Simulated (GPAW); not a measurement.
# Momentum dependence of losses in AlP

AlP (space group F4̄3m, No. 216), a = 5.451 Å. GPAW computed the loss function with LDA in the random-phase approximation, with local fields, on 11 × 11 × 11 k-points and with Lorentzian lines of 0.30 eV full width. Each curve belongs to one momentum that the fast electron hands over, and is widened by a Gaussian of 0.8 eV, much as a spectrometer would do.

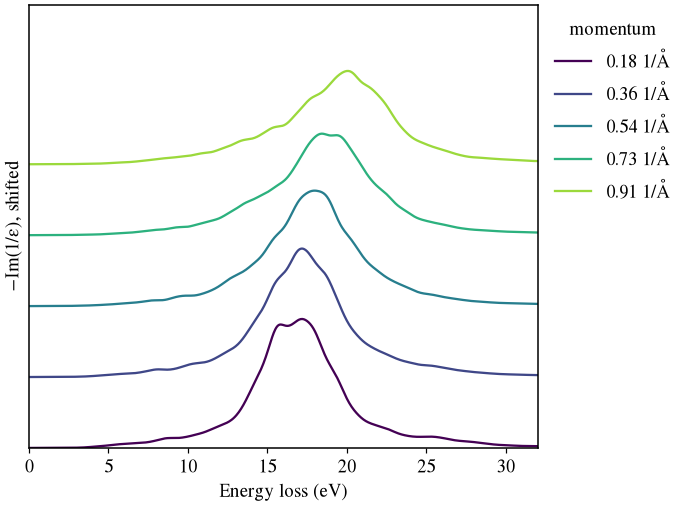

| momentum (1/Å) | highest point (eV) | its height |
| --- | --- | --- |
| 0.18 | 17.2 | 3.13 |
| 0.36 | 17.2 | 3.11 |
| 0.54 | 17.9 | 2.80 |
| 0.73 | 18.4 | 2.46 |
| 0.91 | 20.1 | 2.26 |

The highest point moves up with momentum, from 17.2 to 20.1 eV. Such a step can come from weight that passes from one maximum to another, rather than from one excitation that shifts. The momentum points along a body diagonal of the cube.

Small ripples in the curves can come from the mesh.

Wall times in the study that this comes from, which may hold more runs than are used here (GPAW, LDA, AlP, 2 atoms, cutoff 500 eV), all on 1 thread of Arm Neoverse V2, shared host:

| run | k-mesh | local-field cutoff | wall time |
| --- | --- | --- | --- |
| SCF | 7×7×7 | – | 2.6 s |
| states at fixed density | 11×11×11 | – | 44 s |
| loss spectrum | 11×11×11 | 50 eV | 29 s |

Each time is that of one step. Some steps read the files of earlier runs, which need not all be listed here.
